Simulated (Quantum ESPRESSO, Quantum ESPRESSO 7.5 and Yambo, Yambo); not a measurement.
## Excitons of LiF (Griceite): kernels and approximations

Wanted: excitons and ε₂ of LiF (Griceite), with cost.

Calculated with Quantum ESPRESSO 7.5 and Yambo 5.3.0; PBE and many-body steps on it, plane waves.

## Step 1: The starting structure

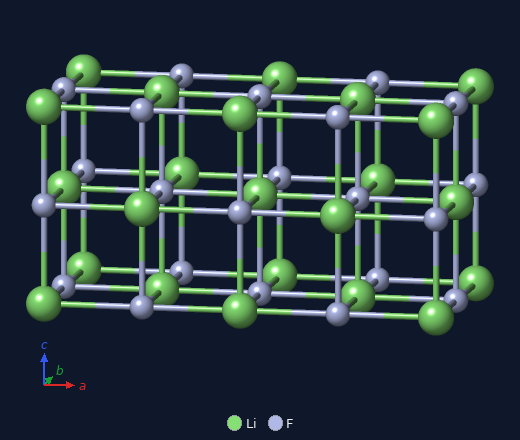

Start, viewed slightly off an axis; lithium green, fluorine light blue. 2×1×1 cells are drawn. This picture shows the conventional cell, with its axes. Some periodic images of atoms are drawn too.

The cell and positions come from the Crystallography Open Database and are kept as given unless a step says otherwise.

## Step 2: Empty states on the mesh, 4×4×4 mesh, 42 bands

This step: Quantum ESPRESSO 7.5; DFT, PBE, plane waves, norm-conserving pseudopotentials.

The sums over transitions need many empty states on a uniform mesh; this step solves for them.

pw.in

```
&control
  calculation = 'nscf'
  prefix = 'x'
  outdir = 'o'
  pseudo_dir = 'pseudo'
/
&system
  ibrav = 0
  nat = 2
  ntyp = 2
  ecutwfc = 72.0
  nbnd = 42
  force_symmorphic = .true.
/
&electrons
  conv_thr = 1e-9
  electron_maxstep = 80
  diago_full_acc = .true.
  diago_thr_init = 5e-6
/
ATOMIC_SPECIES
  Li 6.94 Li.upf
  F 18.998 F.upf
CELL_PARAMETERS angstrom
  0.0000000000 2.0140000000 2.0140000000
  2.0140000000 0.0000000000 2.0140000000
  2.0140000000 2.0140000000 -0.0000000000
ATOMIC_POSITIONS crystal
  Li 0.0000000000 0.0000000000 0.0000000000
  F 0.5000000000 0.5000000000 0.5000000000
K_POINTS automatic
  4 4 4 0 0 0
```

Started as:

```sh
> OMP_NUM_THREADS=1 mpirun -n 4 pw.x -nk 4 -in pw.in > pw.out
```

Output:

```text
Program PWSCF v.7.5 starts

     This program is part of the open-source Quantum ESPRESSO suite
     for quantum simulation of materials; please cite
         "P. Giannozzi et al., J. Phys.:Condens. Matter 21 395502 (2009);
         "P. Giannozzi et al., J. Phys.:Condens. Matter 29 465901 (2017);
         "P. Giannozzi et al., J. Chem. Phys. 152 154105 (2020);
     in publications or presentations arising from this work. More details at

     Atomic positions and unit cell read from directory:
     o/x.save/

     Message from routine setup:
[...]
94.3996  94.3996

          k =-0.3536-0.3536 0.3536 (  1158 PWs)   bands (ev):

[...]
67.0240  69.6217  72.0293  72.0293  72.9688  72.9688  76.4156  76.7415
    76.8309  76.8309  78.3729  88.4937  88.4937  91.7907  92.3781  92.3781
    93.8266  99.0008

          k = 0.3536 0.0000 0.0000 (  1118 PWs)   bands (ev):

     [... further k-points ...]

     highest occupied, lowest unoccupied level (ev):     0.9065   10.0211

     XML data file, pseudopotentials, collected wavefunctions

=------------------------------------------------------------------------------=
   JOB DONE.
=------------------------------------------------------------------------------=
```

It took 1.3 s on 4 MPI ranks of Arm Neoverse V1, shared host; peak memory 0.05 GiB; 4.8 s of CPU time.

Numbers from this step:

* gap: 9.115 eV
* k of the valence top: 0, 0, 0
* k of the conduction bottom: 0, 0, 0
* least direct gap: 9.115 eV
* k points computed: 8
* lowest point of the top converged band, above the valence top: 91.2249 eV

On this mesh the gap is 9.115 eV.

The density comes from a self-consistent run that is not shown.

## Step 3: Conversion and set-up

This step: Yambo 5.3.0; conversion and set-up on PBE, plane waves, norm-conserving pseudopotentials.

The states are converted to the many-body program's format and the q mesh is built.

Started as:

```sh
> (cd o/x.save; p2y > p2y.log; mv SAVE ../..); yambo > setup.log
```

Output:

```text
 Yambo, version 5.3.0

 [02] CORE Variables Setup
 =========================

  [02.01] Unit cells
  ==================

  Cell kind             :  FCC
  Atoms in the cell     :  Li  F
  number of Li atoms    :  1
  number of F  atoms    :  1

  List of atomic masses
  Mass of Li    :  6.940000
  Mass of F     :  18.99800

  List of atomic coordinates    : [cc]
  Li1       :  0.000000  0.000000  0.000000  order 1
  F1       :  3.805908  3.805908  3.805908  order 2

  Alat factors          :  3.805908  3.805908  3.805908 [a.u.]
  Direct lattice volume :  110.2567 [a.u.]
[...]
==========================================

 IBZ Q-points                                      :   8
 BZ  Q-points                                      :   64

 K/Q-points units:
 rlu = crystal or reduced units; cc = cartesian coordinates; iku = interal k-units

 Q [1]          [rlu]:  0.000000  0.000000  0.000000
 Q [2]          [rlu]: -0.89471E-17 -0.89471E-17  0.25000
 Q [3]          [rlu]:  0.17894E-16  0.17894E-16 -0.50000
[...]
Q [7]          [rlu]: -0.22113E-17 -0.50000     -0.50000
 Q [8]          [rlu]:  0.250000 -0.500000 -0.250000

  [03.01] X indexes
  =================

   [03.01.01] Sigma indexes
   ========================

 [06] Game Over & Game summary
```

## Step 4: Screening and self-energy, 4×4×4 mesh, 42 bands, screening to 163.3 eV

Now the one-shot GW correction: screening in the RPA, then the self-energy of the levels asked for.

This step: G0W0 on PBE, plane waves, norm-conserving pseudopotentials.

gw1.in

```
HF_and_locXC
gw0
dyson
ppa
em1d
rim_cut
RandQpts= 1000000
RandGvec= 1 RL
EXXRLvcs= 72 Ry
VXCRLvcs= 288 Ry
Chimod= "HARTREE"
% BndsRnXp
 1 | 42 |
%
NGsBlkXp= 12 Ry
% LongDrXp
 1 | 1 | 1 |
%
% GbndRnge
 1 | 42 |
%
DysSolver= "n"
ExtendOut
PPAPntXp= 27.21138 eV
% QPkrange
 1 | 1 | 4 | 7 |
%
```

Started as:

```sh
> OMP_NUM_THREADS=1 mpirun -n 4 yambo -F gw1.in -J gw1 -C gw1 > gw1.log
```

Output:

```text
 Yambo, version 5.3.0

 [02] CORE Variables Setup
 =========================

  [... cell, symmetries and grids as in the set-up ...]

  [02.05] Energies & Occupations
  ==============================

  [X] === General ===
  [X] Electronic Temperature                        :  0.000000  0.000000 [eV K]
  [X] Bosonic    Temperature                        :  0.000000  0.000000 [eV K]
  [X] Finite Temperature mode                       : no
  [X] El. density                                   :  0.61206E+24 [cm-3]
[...]
Sx RL components                                 :  1211

   QP @ state[ 1 ] K range                          :  1  1
   QP @ state[ 1 ] b range                          :   4   7
   GF energies kind                                 : Perdew, Burke & Ernzerhof(X)+Perdew, Burke & Ernzerhof(C)
   GF WF`s kind                                     : Perdew, Burke & Ernzerhof(X)+Perdew, Burke & Ernzerhof(C)
   Xs energies kind                                 : Perdew, Burke & Ernzerhof(X)+Perdew, Burke & Ernzerhof(C)
   Xs WF`s kind                                     : Perdew, Burke & Ernzerhof(X)+Perdew, Burke & Ernzerhof(C)

 [11] Game Over & Game summary
```

This step gave:

| Quantity | Value |
| --- | --- |
| G0W0 gap on the points computed | 13.18 eV |
| starting gap on the mesh | 9.115 eV |
| k of the valence top | 0, 0, 0 |
| k of the conduction bottom | 0, 0, 0 |
| least direct G0W0 gap on the computed points | 13.18 eV |

The gap on the mesh goes from 9.11 eV to 13.18 eV, a correction of +4.06 eV.

The gap opens by 4.064 eV; the next steps shift the empty bands rigidly by 4.064 eV.

## Step 5: Empty states on the mesh, 4×4×4 mesh, 13 bands

This step: Quantum ESPRESSO 7.5; DFT, PBE, plane waves, norm-conserving pseudopotentials.

pw.in: that of step 2 with these lines changed.

```diff
@@ -11,3 +11,3 @@
   ecutwfc = 72.0
-  nbnd = 42
+  nbnd = 13
   force_symmorphic = .true.
```

Started as:

```sh
> OMP_NUM_THREADS=1 mpirun -n 4 pw.x -nk 4 -in pw.in > pw.out
```

Output:

```text
[banner, memory and clock lines left out]
Program PWSCF v.7.5 starts

     Atomic positions and unit cell read from directory:
     o/x.save/

     Message from routine setup:
     using ibrav=0 with symmetry is DISCOURAGED, use correct ibrav instead

     G-vector sticks info

     bravais-lattice index     =            0
     lattice parameter (alat)  =       5.3824  a.u.
     unit-cell volume          =     110.2567 (a.u.)^3
     number of atoms/cell      =            2
     number of atomic types    =            2
     number of electrons       =        10.00
[...]
24.8974  25.3125  25.3125  25.3125  28.2845

          k = 0.1768 0.1768-0.1768 (  1131 PWs)   bands (ev):

   -39.9086 -18.7808  -0.4525   0.7900   0.7900  11.2836  18.8900  21.5015
    21.5015  27.9954  28.5090  28.5090  36.2103

          k =-0.3536-0.3536 0.3536 (  1158 PWs)   bands (ev):

   -39.8795 -18.5575  -1.5951   0.6800   0.6800  11.7350  17.6509  19.8492
    19.8492  31.4748  31.9975  31.9975  34.4566

          k = 0.3536 0.0000 0.0000 (  1118 PWs)   bands (ev):

     [... further k-points ...]

     highest occupied, lowest unoccupied level (ev):     0.9065   10.0211

     XML data file, pseudopotentials, collected wavefunctions
```

Wall time 0.89 s (4 MPI ranks); peak memory 0.05 GiB.

Numbers from this step:

```yaml
gap: 9.115 eV
k_of_the_valence_top: 0, 0, 0
k_of_the_conduction_bottom: 0, 0, 0
least_direct_gap: 9.115 eV
k_points_computed: 8
lowest_point_of_the_top_converged_band_above_the_valence_top: 27.38 eV
```

On this mesh the gap is 9.115 eV.

## Step 6: Conversion and set-up

This step: Yambo 5.3.0; conversion and set-up on PBE, plane waves, norm-conserving pseudopotentials.

Started as:

```sh
> (cd o/x.save; p2y > p2y.log; mv SAVE ../..); yambo > setup.log
```

Output:

```text
 Yambo, version 5.3.0

 [02] CORE Variables Setup
 =========================

  [02.01] Unit cells
  ==================

  Cell kind             :  FCC
  Atoms in the cell     :  Li  F
  number of Li atoms    :  1
  number of F  atoms    :  1

  List of atomic masses
  Mass of Li    :  6.940000
  Mass of F     :  18.99800

  List of atomic coordinates    : [cc]
  Li1       :  0.000000  0.000000  0.000000  order 1
  F1       :  3.805908  3.805908  3.805908  order 2

  Alat factors          :  3.805908  3.805908  3.805908 [a.u.]
  Direct lattice volume :  110.2567 [a.u.]
[...]
==========================================

 IBZ Q-points                                      :   8
 BZ  Q-points                                      :   64

 K/Q-points units:
 rlu = crystal or reduced units; cc = cartesian coordinates; iku = interal k-units

 Q [1]          [rlu]:  0.000000  0.000000  0.000000
 Q [2]          [rlu]: -0.89471E-17 -0.89471E-17  0.25000
 Q [3]          [rlu]:  0.17894E-16  0.17894E-16 -0.50000
[...]
Q [7]          [rlu]: -0.22113E-17 -0.50000     -0.50000
 Q [8]          [rlu]:  0.250000 -0.500000 -0.250000

  [03.01] X indexes
  =================

   [03.01.01] Sigma indexes
   ========================

 [06] Game Over & Game summary
```

(Part 1 of 4 ends here.)

[Paths, hosts, dates, memory and timing lines, banners, echoed tables and standing remarks are left out of the program output.]

[Logs are printed without paths, hosts, clocks, repeated set-up lines and the standing remarks that a program may print on its own settings, such as how far it seeks lower states.]

[Runs of the session that timed out or met a known fault of the program may be left out.]

[Hosts, paths, dates, database ids (printed as entryN), source tags and the programs' standing remarks are cut or masked in the printed files.]
